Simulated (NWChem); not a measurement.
GeF$_{2}$: energy and gradient calculation (part 1 of 4)

GeF$_{2}$, computed with M05-2X/6-311G, RKS, dispersion D3(0), COSMO solvent water (NWChem 7.3.0).

The geometry comes from this level: GFN2-xTB.

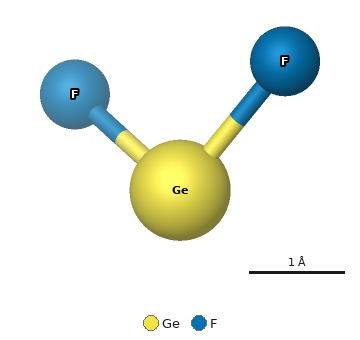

Figure 1. The structure as given in the input (ball-and-stick view, seen at a tilt). Sticks mark near contacts.

**Summary**

```tsv
quantity	value
outcome	converged
total energy	−2276.678473 hartree
dispersion energy	−0.000004 hartree
solvation energy	−0.020109 hartree
basis functions	65
largest force	0.382 eV/Å
HOMO	−10.27 eV
LUMO	−1.35 eV
dipole moment	4.36 D
hardware	1 thread of Intel Xeon @ 2.80GHz (Skylake/Cascade Lake), 24 GiB of memory available, shared host
wall time	16 s
peak memory	0.13 GiB
```

**Input file**
```
start run
title "F2Ge"
memory total 2200 mb

geometry noautosym nocenter noautoz
   load run.xyz
end

basis "ao basis" spherical bse
   Ge library 6-311G
   F library 6-311G
end

cosmo
   dielec 78.355
end

dft
   xc m05-2x
   mult 1
   disp vdw 3
   grid xfine
   direct
   maxiter 100
   mulliken
   noprint "final vectors analysis"
end

task dft gradient
```

**File run.xyz**
```
3
F2Ge
Ge     0.004500    -0.007920    -0.812340
F      1.320810    -0.018750     0.415140
F     -1.325320     0.026670     0.397200
```

Run as:
```bash
nwchem run.nw > run.out
```

**Output**
```
Northwest Computational Chemistry Package (NWChem) 7.3.0
             --------------------------------------------------------

           Job information
           ---------------

    nwchem branch   = 7.3.0
    use scalapack   = T
    input           = run.nw
    prefix          = run.
    data base       = ./run.db
    status          = startup
    nproc           =        1

           Memory information
           ------------------

    heap     =     72089598 doubles =      550.0 Mbytes
    stack    =     72089595 doubles =      550.0 Mbytes
    global   =    144179200 doubles =     1100.0 Mbytes (distinct from heap & stack)
    total    =    288358393 doubles =     2200.0 Mbytes
    verify   = yes
    hardfail = no

           Directory information
           ---------------------

  0 permanent = .
  0 scratch   = .

                                NWChem Input Module
                                -------------------

                                       F2Ge
                                       ----

 Scaling coordinates for geometry "geometry" by  1.889725989
 (inverse scale =  0.529177249)

                             Geometry "geometry" -> ""
                             -------------------------

 Output coordinates in angstroms (scale by  1.889725989 to convert to a.u.)

  No.       Tag          Charge          X              Y              Z
 ---- ---------------- ---------- -------------- -------------- --------------
    1 Ge                  32.0000     0.00450000    -0.00792000    -0.81234000
    2 F                    9.0000     1.32081000    -0.01875000     0.41514000
    3 F                    9.0000    -1.32532000     0.02667000     0.39720000

      Atomic Mass
      -----------

      Ge                73.921900
      F                 18.998400

 Effective nuclear repulsion energy (a.u.)     185.6358430171

            Nuclear Dipole moment (a.u.)
            ----------------------------
        X                 Y               Z
 ---------------- ---------------- ----------------
     0.1954165645    -0.3442324861   -35.3073002200

            XYZ format geometry
            -------------------
     3
 geometry
 Ge                    0.00450000    -0.00792000    -0.81234000
 F                     1.32081000    -0.01875000     0.41514000
 F                    -1.32532000     0.02667000     0.39720000

 ==============================================================================
                                internuclear distances
 ------------------------------------------------------------------------------
       center one      |      center two      | atomic units |  angstroms
 ------------------------------------------------------------------------------
    2 F                |   1 Ge               |     3.40124  |     1.79986
    3 F                |   1 Ge               |     3.39762  |     1.79794
 ------------------------------------------------------------------------------
                         number of included internuclear distances:          2
 ==============================================================================

 ==============================================================================
                                 internuclear angles
 ------------------------------------------------------------------------------
        center 1       |       center 2       |       center 3       |  degrees
 ------------------------------------------------------------------------------
    2 F                |   1 Ge               |   3 F                |    94.72
 ------------------------------------------------------------------------------
                            number of included internuclear angles:          1
 ==============================================================================

                      Basis "ao basis" -> "" (spherical)
                      -----
  [basis functions not shown]

 Summary of "ao basis" -> "" (spherical)
 ------------------------------------------------------------------------------
       Tag                 Description            Shells   Functions and Types
 ---------------- ------------------------------  ------  ---------------------
 Ge                          6-311G                 17       39   8s7p2d
 F                           6-311G                  7       13   4s3p

                                 NWChem DFT Module
                                 -----------------

                                       F2Ge

 Summary of "ao basis" -> "ao basis" (spherical)
 ------------------------------------------------------------------------------
       Tag                 Description            Shells   Functions and Types
 ---------------- ------------------------------  ------  ---------------------
 Ge                          6-311G                 17       39   8s7p2d
 F                           6-311G                  7       13   4s3p

 in cosmo_initialize ...

 solvent parameters
 solvname_short: unkn
 solvname_long:  unknown
 dielec:       78.3550

          ---------------
          -cosmo- solvent
          ---------------
 Cosmo: York-Karplus, doi: 10.1021/jp992097l
 dielectric constant -eps-     =  78.36
 screen = (eps-1)/(eps    )    =   0.98724
 surface charge correction     = lagrangian

   van der Waals surface
 --------------------------

 ---------- ATOMIC COORDINATES (A.U.) ------------ VDWR(ANG.) --
     1    0.00850377   -0.01496663   -1.53510001     2.223
     2    2.49596898   -0.03543236    0.78450085     1.720
     3   -2.50449165    0.05039899    0.75059916     1.720
 number of segments per atom =         32
 number of   points per atom =         32
 atom (   nspa,  nppa )
 ----------------------
    1 (     20,     0 )       0
    2 (     21,     0 )       0
    3 (     21,     0 )       0
 number of -cosmo- surface points =       62
 molecular surface =     85.230 angstrom**2
 molecular volume  =     66.273 angstrom**3
 G(cav/disp)       =      1.286 kcal/mol
 -lineq- algorithm             =   0
 -bem- low  level              =   2
 -bem- from -octahedral-
 gaussian surface charge width =   4.50000
 degree of switching           =   1.00000
 switching function tolerance  =   0.00010
 atomic radii =
 --------------
    1 32.000  2.223
    2  9.000  1.720
    3  9.000  1.720
 ...... end of -cosmo- initialization ......

  Caching 1-el integrals

            General Information
            -------------------
          SCF calculation type: DFT
          Wavefunction type:  closed shell.
          No. of atoms     :     3
          No. of electrons :    50
           Alpha electrons :    25
            Beta electrons :    25
          Charge           :     0
          Spin multiplicity:     1
          Use of symmetry is: off; symmetry adaption is: off
          Maximum number of iterations: 100
          This is a Direct SCF calculation.
          AO basis - number of functions:    65
                     number of shells:    31
          Convergence on energy requested:  1.00D-06
          Convergence on density requested:  1.00D-05
          Convergence on gradient requested:  5.00D-04

              XC Information
              --------------
                       M05-2X Method XC Functional
                     Hartree-Fock (Exact) Exchange  0.560
                M05-2X metaGGA Exchange Functional  0.440
                      M05-2X Correlation Potential  1.000

             Grid Information
             ----------------
          Grid used for XC integration:  xfine
          Radial quadrature: Mura-Knowles
          Angular quadrature: Lebedev.
          Tag              B.-S. Rad. Rad. Pts. Rad. Cut. Ang. Pts.
          ---              ---------- --------- --------- ---------
          Ge                  1.25      160           7.0      1454
          F                   0.50      100           7.0      1454
          Grid pruning is: on
          Number of quadrature shells:   360
          Spatial weights used:  Erf1

          Convergence Information
          -----------------------
          Convergence aids based upon iterative change in
          total energy or number of iterations.
          Levelshifting, if invoked, occurs when the
          HOMO/LUMO gap drops below (HL_TOL):  1.00D-02
          DIIS, if invoked, will attempt to extrapolate
          using up to (NFOCK): 10 stored Fock matrices.

                    Damping( 0%)  Levelshifting(0.5)       DIIS
                  --------------- ------------------- ---------------
          dE  on:    start            ASAP                start
          dE off:    2 iters        100 iters           100 iters

      Screening Tolerance Information
      -------------------------------
          Density screening/tol_rho:  1.00D-10
          AO Gaussian exp screening on grid/accAOfunc:  14
          CD Gaussian exp screening on grid/accCDfunc:  20
          XC Gaussian exp screening on grid/accXCfunc:  20
          Schwarz screening/accCoul:  1.00D-08

      Dispersion Parameters
      ---------------------

             DFT-D3 Model
          s6 scale factor  :        1.000000000000
          s8 scale factor  :        0.000000000000
          sr6 scale factor :        1.417000000000
          sr8 scale factor :        1.000000000000
              vdW contrib  :       -0.000004215700

      Superposition of Atomic Density Guess
      -------------------------------------

 Sum of atomic energies:       -2274.06607326

      Non-variational initial energy
      ------------------------------

 Total energy =   -2273.932933
 1-e energy   =   -3544.228286
 2-e energy   =    1084.659510
 HOMO         =      -0.359532
 LUMO         =      -0.040876

   Time after variat. SCF:      0.3

     ---------------------------------------------
      Total Density - Mulliken Population Analysis
     ---------------------------------------------

    Atom       Charge   Shell Charges
 -----------   ------   -------------------------------------------------------
    1 Ge  32    30.44   0.77  1.19  1.04  0.94  0.87  1.17  1.15  0.82  0.50  5.48  4.48  1.50  0.30  0.15  0.09  8.17  1.83
    2 F    9     9.78   1.08  0.92  1.23  1.12  2.54  0.86  2.03
    3 F    9     9.78   1.08  0.92  1.23  1.12  2.54  0.86  2.03
   Time prior to 1st pass:      0.3

 Grid_pts file          = ./run.gridpts.0
 Record size in doubles =  12289        No. of grid_pts per rec  =   3070
 Max. records in memory =    189        Max. recs in file   = *********

 Grid integrated density:      49.999994591802
 Requested integration accuracy:   0.10E-07

           Memory utilization after 1st SCF pass:
           Heap Space remaining (MW):       36.21            36209222
          Stack Space remaining (MW):       72.09            72089100

   convergence    iter        energy       DeltaE   RMS-Dens  Diis-err    time
 ---------------- ----- ----------------- --------- --------- ---------  ------
     COSMO gas phase
 d= 0,ls=0.0,diis     1  -2276.5242482395 -2.46D+03  1.79D-02  7.91D+00     1.2
 Grid integrated density:      49.999994268608
 Requested integration accuracy:   0.10E-07
 d= 0,ls=0.0,diis     2  -2276.4721263358  5.21D-02  1.33D-02  2.38D+00     2.1
 Grid integrated density:      49.999994157708
 Requested integration accuracy:   0.10E-07
 d= 0,ls=0.0,diis     3  -2276.5709414683 -9.88D-02  4.77D-03  1.33D+00     2.9
 Grid integrated density:      49.999994152372
 Requested integration accuracy:   0.10E-07
 d= 0,ls=0.0,diis     4  -2276.6575894149 -8.66D-02  6.90D-04  9.00D-03     3.7
 Grid integrated density:      49.999994146556
 Requested integration accuracy:   0.10E-07
 d= 0,ls=0.0,diis     5  -2276.6583218829 -7.32D-04  1.55D-04  7.79D-04     4.6
  Resetting Diis
 d= 0,ls=0.0,diis     6  -2276.6583601968 -3.83D-05  5.90D-05  2.56D-05     5.5
 d= 0,ls=0.0,diis     7  -2276.6583637022 -3.51D-06  1.18D-05  6.54D-07     6.4
 d= 0,ls=0.0,diis     8  -2276.6583638324 -1.30D-07  3.87D-06  4.76D-07     7.3

           Memory utilization after 1st SCF pass:
           Heap Space remaining (MW):       36.21            36208942
          Stack Space remaining (MW):       72.09            72089100

   convergence    iter        energy       DeltaE   RMS-Dens  Diis-err    time
 ---------------- ----- ----------------- --------- --------- ---------  ------
     COSMO solvation phase
 d= 0,ls=0.0,diis     1  -2276.6762329593 -1.79D-02  1.83D-03  5.81D-03     8.2
 d= 0,ls=0.0,diis     2  -2276.6780583764 -1.83D-03  5.78D-04  4.79D-03     9.2
 d= 0,ls=0.0,diis     3  -2276.6784146434 -3.56D-04  4.44D-04  3.47D-04    10.1
 d= 0,ls=0.0,diis     4  -2276.6784694703 -5.48D-05  1.20D-04  9.84D-06    11.0
 d= 0,ls=0.0,diis     5  -2276.6784728490 -3.38D-06  1.62D-05  2.20D-06    11.9
 d= 0,ls=0.0,diis     6  -2276.6784729970 -1.48D-07  7.82D-06  2.27D-07    12.9

         Total DFT energy =    -2276.678472996994
      One electron energy =    -3542.852274547088
           Coulomb energy =     1181.076479756651
    Exchange-Corr. energy =     -100.020725143587
 Nuclear repulsion energy =      185.635843017121

    Dispersion correction =       -0.000004215700

             COSMO energy =       -0.517791864391

 Numeric. integr. density =       49.999999793705

     Total iterative time =     12.6s

                                   COSMO solvation results
                                   -----------------------

                 gas phase energy =     -2276.658363832430
                 sol phase energy =     -2276.678472996994
 (electrostatic) solvation energy =         0.020109164564 (   12.62 kcal/mol)

                       DFT Final Molecular Orbital Analysis
                       ------------------------------------

 Vector    1  Occ=2.000000D+00  E=-4.012528D+02
              MO Center=  4.5D-03, -7.9D-03, -8.1D-01, r^2= 8.6D-04
   Bfn.  Coefficient  Atom+Function         Bfn.  Coefficient  Atom+Function
  ----- ------------  ---------------      ----- ------------  ---------------
     2      0.662039  1 Ge s                  1      0.401069  1 Ge s

 Vector    2  Occ=2.000000D+00  E=-5.058664D+01
              MO Center=  4.5D-03, -7.9D-03, -8.1D-01, r^2= 1.5D-02
   Bfn.  Coefficient  Atom+Function         Bfn.  Coefficient  Atom+Function
  ----- ------------  ---------------      ----- ------------  ---------------
     4      0.570698  1 Ge s                  3      0.546108  1 Ge s
     2     -0.370385  1 Ge s                  1     -0.131545  1 Ge s
     5      0.057361  1 Ge s

 Vector    3  Occ=2.000000D+00  E=-4.511542D+01
              MO Center=  4.5D-03, -7.9D-03, -8.1D-01, r^2= 1.2D-02
   Bfn.  Coefficient  Atom+Function         Bfn.  Coefficient  Atom+Function
  ----- ------------  ---------------      ----- ------------  ---------------
    13      0.921468  1 Ge py                10      0.134344  1 Ge py

 Vector    4  Occ=2.000000D+00  E=-4.511412D+01
              MO Center=  4.5D-03, -7.9D-03, -8.1D-01, r^2= 1.2D-02
   Bfn.  Coefficient  Atom+Function         Bfn.  Coefficient  Atom+Function
  ----- ------------  ---------------      ----- ------------  ---------------
    12      0.921474  1 Ge px                 9      0.134350  1 Ge px

 Vector    5  Occ=2.000000D+00  E=-4.511322D+01
              MO Center=  4.5D-03, -7.9D-03, -8.1D-01, r^2= 1.2D-02
   Bfn.  Coefficient  Atom+Function         Bfn.  Coefficient  Atom+Function
  ----- ------------  ---------------      ----- ------------  ---------------
    14      0.921576  1 Ge pz                11      0.134370  1 Ge pz

 Vector    6  Occ=2.000000D+00  E=-2.524605D+01
              MO Center= -1.3D+00,  2.7D-02,  4.0D-01, r^2= 1.2D-02
   Bfn.  Coefficient  Atom+Function         Bfn.  Coefficient  Atom+Function
  ----- ------------  ---------------      ----- ------------  ---------------
    53      0.549140  3 F  s                 54      0.471396  3 F  s
```
